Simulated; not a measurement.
## Single-point calculation of Ta$_{3}$Ru

The run: single-point calculation of Ta$_{3}$Ru (Imm2, 4 atoms in the cell). Method and program: DFT r2SCAN, scalar-relativistic, plane waves, PAW, no spin polarisation.

The structure derives from a Materials Project entry. It belongs to a series of runs on one base structure; here: atom 4 (Ru) moved by (-0.150, -0.150) A along y and z. Figures and captions count atoms from 1; the log counts them from 0 in places.

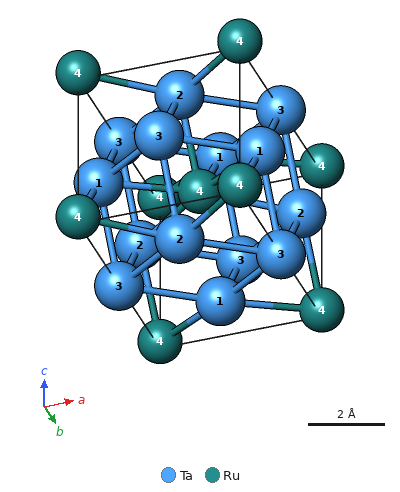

Figure 1. The structure as given in the input (ball-and-stick view of the cell 2 times as large as that of the calculation, set on its symmetry axes, seen at an oblique angle; atoms are numbered from 1 in the order of the input). An atom can appear more than once, as a periodic image.

**Results in brief**

- outcome: converged
- space group (tolerance 0.01 Å): Imm2 (44)
- electrons treated: 55
- free energy: −35724.3835 eV
- Fermi energy: 20.066 eV
- gap on the k-point mesh: none (metallic)
- pressure: 2.39 GPa
- largest force (length of the vector): 2.257 eV/Å
- hardware: 2 threads of Intel Xeon (Sapphire Rapids), 64 GiB of memory available, shared host
- wall time: 48 s (CPU time 96 s)
- peak memory: 1.2 GiB

Spin–orbit coupling is left out, which matters for Ta.

**The input**
```yaml
crystal:
  lattice:
    - [0.0, 3.2145212709, 3.2145212709]
    - [3.2145212709, 0.0, 3.2145212709]
    - [3.2145212709, 3.2145212709, 0.0]
  atoms:
    - { symbol: Ta, position: [0.25, 0.25, 0.25] }
    - { symbol: Ta, position: [0.75, 0.75, 0.75] }
    - { symbol: Ta, position: [0.5, 0.5, 0.5] }
    - { symbol: Ru, position: [-0.046663247, 0.0, 0.0] }
basis:
  ecutwfc: 500
kpoints:
  mp_grid: { grid: [14, 14, 14] }
hamiltonian:
  xc: r2scan
scf:
  occupations: { method: gaussian, width: 0.15 }
output:
  forces: true
  stress: true
  eigenvalues: true
```

Run as:
```bash
dft run input.yaml --threads 2 --pin off --max-ram 5120MiB --backend cpu --events-out ev --progress --plain --runs-dir out
```

**Output**
```
Engine: dft, x86_64-unknown-linux-gnu
Pseudopotentials: kind: paw
Pseudopotential: Ta, paw, valence charge 13, recommended cutoff 500 eV (meta_gga), Ta.paw
Pseudopotential: Ru, paw, valence charge 16, recommended cutoff 500 eV (meta_gga), Ru.paw
Functional definition: r2SCAN
  parameter k0 = 0.174
  parameter k1 = 0.065
  parameter a1 = 4.9479
  exchange = r2scan_x(k0 = k0, k1 = k1, a1 = a1)
  correlation = r2scan_c
Crystal: 4 atoms, lattice volume = 66.432 Å³
Basis set: ecut = 500 eV, 1687 PW (Γ), exchange–correlation on 144×144×144 points (64 copies of the dense FFT grid, shifted against one another)
Bands: 33, of which v1, the nominal top of the filled ones, is band 28 counted from 1 (27 counted from 0)
Symmetry: 4 space group operations
Space group: Imm2 (ITA 44), of the structure as read, at distance tolerance 4.1e-5 Å
k-points: 428 of 2744 (time reversal used)
Non-local potential: Ta, projectors of the file, l = 0: 3, l = 1: 2, l = 2: 2, l = 3: 1
Non-local potential: Ru, projectors of the file, l = 0: 3, l = 1: 2, l = 2: 2, l = 3: 1
PAW form: soft (Blöchl's): semilocal exchange-correlation on the pseudo side does not see the compensation charge
PAW frozen core: Ta, regenerated for the run's functional (the file was generated under x = pbe(κ = 0.804, μ = 0.2195149727645171), c = pbe(β = 0.06672455060314922))
PAW frozen core: Ru, regenerated for the run's functional (the file was generated under x = pbe(κ = 0.804, μ = 0.2195149727645171), c = pbe(β = 0.06672455060314922))
PAW one-centre angular grid: Ta, 590 points (default); XC on 160 Gauss nodes
PAW one-centre angular grid: Ru, 590 points (default); XC on 160 Gauss nodes
Initial density: superposition of atomic densities (neutral atoms: chi_scale 0, normalization atom), corrected by the library's trained network
Initial wavefunctions: pseudopotential atomic-orbital guess
Functional: x = r2scan, c = r2scan; τ floored in thin density (d = 2e-4 eV/Å³)
SCF iter   1: F=—  HF=-35724.323749 eV  |F-HF|=—  |Δ(HF+E_count)|=         —  Δρ=1.18e-2  dr2=8.92e-2  dr2_τ=8.33e-2  ethr=1.77e-3  ⟨swp⟩=4.7  Hψ=49696  notcnv=0
preconditioner: auto → Kerker (q_TF=auto, 2.644 Å⁻¹)  [metal: Δε(μ)=0.004 eV  Ē_g=4.750 eV  σ=0.150 eV  W_gap=0.01  n_scr=14 (ndim 8)  ℏωp=21.8 eV  f_vac=0.000  D(μ)=2.19/eV (n_scr^D=14)]
SCF iter   2: F=—  HF=-35724.384874 eV  |F-HF|=—  |Δ(HF+E_count)|=   6.11e-2  Δρ=6.61e-3  dr2=4.09e-2  dr2_τ=8.00e-3  ethr=1.62e-4  ⟨swp⟩=2.0  Hψ=23318  notcnv=0  defer=12
SCF iter   3: F=—  HF=-35724.382182 eV  |F-HF|=—  |Δ(HF+E_count)|=   2.69e-3  Δρ=3.79e-3  dr2=3.39e-3  dr2_τ=4.91e-4  ethr=7.44e-5  ⟨swp⟩=1.9  Hψ=14496  notcnv=0  defer=12
SCF iter   4: F=—  HF=-35724.383483 eV  |F-HF|=—  |Δ(HF+E_count)|=   1.30e-3  Δρ=4.33e-4  dr2=1.10e-4  dr2_τ=2.13e-5  ethr=6.17e-6  ⟨swp⟩=2.0  Hψ=24524  notcnv=0  defer=12
SCF iter   5: F=—  HF=-35724.383497 eV  |F-HF|=—  |Δ(HF+E_count)|=   1.40e-5  Δρ=1.27e-4  dr2=1.05e-5  dr2_τ=5.84e-7  ethr=1.99e-7  ⟨swp⟩=2.1  Hψ=17608  notcnv=0  defer=12
SCF iter   6: F=—  HF=-35724.383501 eV  |F-HF|=—  |Δ(HF+E_count)|=   4.03e-6  Δρ=2.82e-5  dr2=8.62e-7  dr2_τ=7.13e-8  ethr=1.90e-8  ⟨swp⟩=2.0  Hψ=18834  notcnv=0  defer=12
SCF iter   7: F=-35724.383501 eV  HF=-35724.383501 eV  |F-HF|=1.27e-9  |Δ(HF+E_count)|=   5.22e-8  Δρ=4.64e-6  dr2=1.25e-8  dr2_τ=2.96e-9  ethr=1.82e-10  ⟨swp⟩=8.8  Hψ=62446  notcnv=0
SCF 1 converged in 7 iterations: F = -35724.383501 eV  dr2 = 1.25e-8
  greatest PAW one-centre occupation: 0.998 electrons in one spin orbital (limit 2), on the Ta atom at site 2 (counted from 0), in its partial waves of l = 0
```

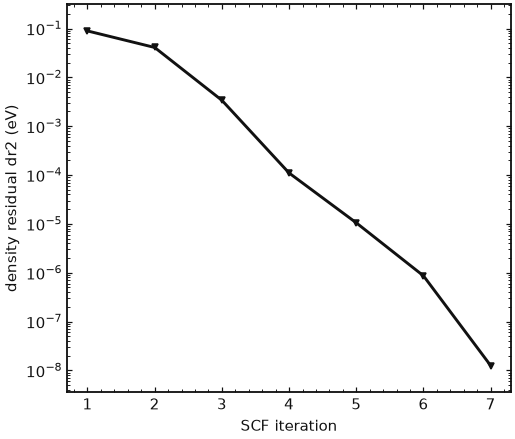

Figure 2. Convergence of the self-consistent field: density residual dr2 against the SCF iteration. The residual falls at every step.

```
SCF converged after 7 iterations
Free energy (F): -35724.383501 eV
Harris-Foulkes:  -35724.383501 eV  (|F-HF|=1.27e-9)
Internal energy: -35724.358018 eV  (E = F + TS)
E sigma→0 (E₀):  -35724.370759 eV
Entropy (-TS):   -0.025483 eV (-6.371 meV/atom)
Fermi energy:    20.066183 eV
--- Per-component energies (eV) ---
  E_band       = -420.541299
  E_kinetic    = 1617.260750
  E_local      = -3048.427878  (includes V_loc(G=0)·N_el)
  E_nonlocal   = 388.288423
  E_hartree    = 1047.518954
  E_xc         = -798.723744
  E_vxc        = -935.135382  (∫ρ·V_xc dr)
  E_paw        = -28748.325759  (= ΣΔE_a)
  E_vpaw       = -590.292061  (= ΣTr[D̂ρ^β])
  E_aug_tail   = 0.000336  (compensation charges beyond the density's cutoff)
  E_vtau       = 52.726308  (kinetic-family band-sum trace: ∫τ·v_τ [+ j·A + Jᵃ·Aᵃ] dr)
  E_ewald      = -6179.369304
  E_core_change = -2.579796  (= ΣΔE_core)
  E_smearing   = -0.025483  (= −TS)
  E_closure    = 0.000000  (closes the sum)
  Σ components = -35724.383501   (vs F -35724.383501, Δ=0.00e0)
--- Forces (eV/Å), atoms counted from 1 ---
  atom   1  Ta     0.05743722    -0.50666054    -0.50666054
  atom   2  Ta    -0.05743722    -0.50666054    -0.50666054
  atom   3  Ta     0.00000000    -0.58271517    -0.58271517
  atom   4  Ru     0.00000000     1.59604165     1.59604165
  max |Σ_I F_I| component: 5.41e-6 eV/Å
--- Stress (GPa, compression-positive) ---
        2.177585      -0.000000       0.000000
       -0.000000       2.489927      -0.485687
        0.000000      -0.485687       2.489927
  P = ⅓ Tr σ = 2.3858 GPa (23.858 kbar)
--- Band table (eV; the first three rows and the last of 428) ---
  k-point 0: bands = ["-54.9015", "-49.2645", "-49.2139", "-48.4558", "-24.1283", "-24.1175", "-24.0959", "-15.2665", "-15.2639", "-15.2633", "-15.2201", "-15.2151", "-15.2135", "-14.2893", "-14.2783", "-14.2755", "11.4935", "15.0593", "15.1153", "17.1190", "17.1256", "17.1325", "18.1304", "18.1620", "18.1828", "19.8073", "19.9409", "19.9645", "21.0332", "21.2056", "25.0259", "25.0561", "25.4513"]
  k-point 1: bands = ["-54.9015", "-49.2636", "-49.2144", "-48.4563", "-24.1284", "-24.1174", "-24.0959", "-15.3050", "-15.2787", "-15.2768", "-15.2048", "-15.2017", "-15.1731", "-14.2944", "-14.2778", "-14.2733", "11.5855", "15.1157", "15.1683", "16.9860", "17.1117", "17.1247", "18.1070", "18.1632", "18.2136", "19.7750", "19.9010", "20.0218", "21.0336", "21.2238", "24.9749", "25.0055", "25.0991"]
  k-point 2: bands = ["-54.9014", "-49.2610", "-49.2158", "-48.4580", "-24.1288", "-24.1173", "-24.0959", "-15.3451", "-15.3041", "-15.3018", "-15.1847", "-15.1820", "-15.1186", "-14.3100", "-14.2726", "-14.2670", "11.8552", "15.2809", "15.3215", "16.7341", "17.0678", "17.0820", "18.0157", "18.1787", "18.2245", "19.6605", "19.7552", "20.1953", "21.0507", "21.2907", "23.9692", "24.7059", "24.7198"]
  k-point 427: bands = ["-54.9007", "-49.2331", "-49.2330", "-48.4715", "-24.1282", "-24.1208", "-24.0962", "-15.5695", "-15.3334", "-15.3196", "-15.2675", "-14.9980", "-14.9888", "-14.3038", "-14.2949", "-14.1943", "15.0215", "15.2613", "15.4432", "15.7945", "17.1972", "17.4698", "17.9656", "18.1502", "18.9325", "19.0627", "19.2269", "19.3789", "20.5712", "21.5913", "21.7990", "22.3225", "23.9946"]
```

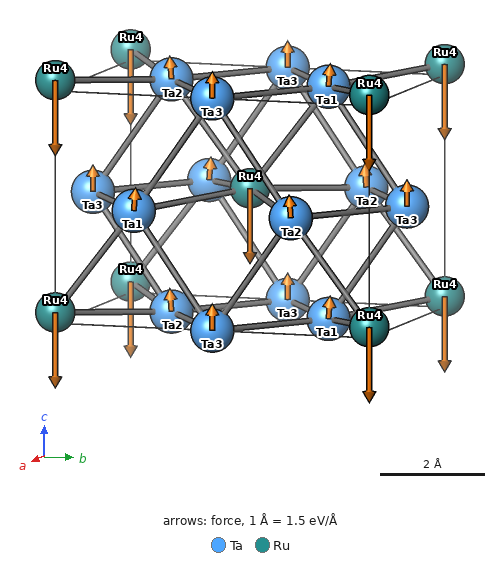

Figure 3. Forces on the atoms as orange arrows (ball-and-stick view of the cell 2 times as large as that of the calculation, set on its symmetry axes, seen slightly off an axis; atoms are numbered from 1 in the order of the input). The largest act on Ru4 (2.26 eV/Å); Ta3 (0.82 eV/Å); Ta1, Ta2 (0.72 eV/Å). The geometry is not a stationary point of this energy.

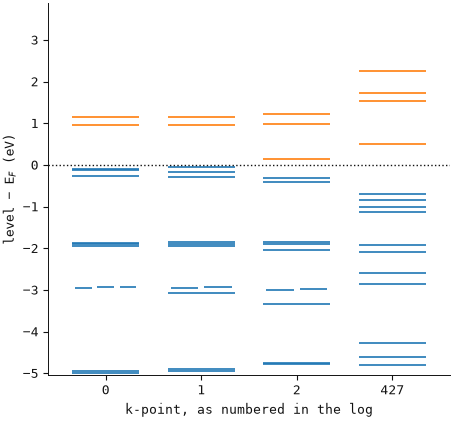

Figure 4. Kohn–Sham levels near the Fermi level (dotted) at the few k-points that the log prints; levels within 0.02 eV of each other stand side by side. The system is metallic on the full mesh.
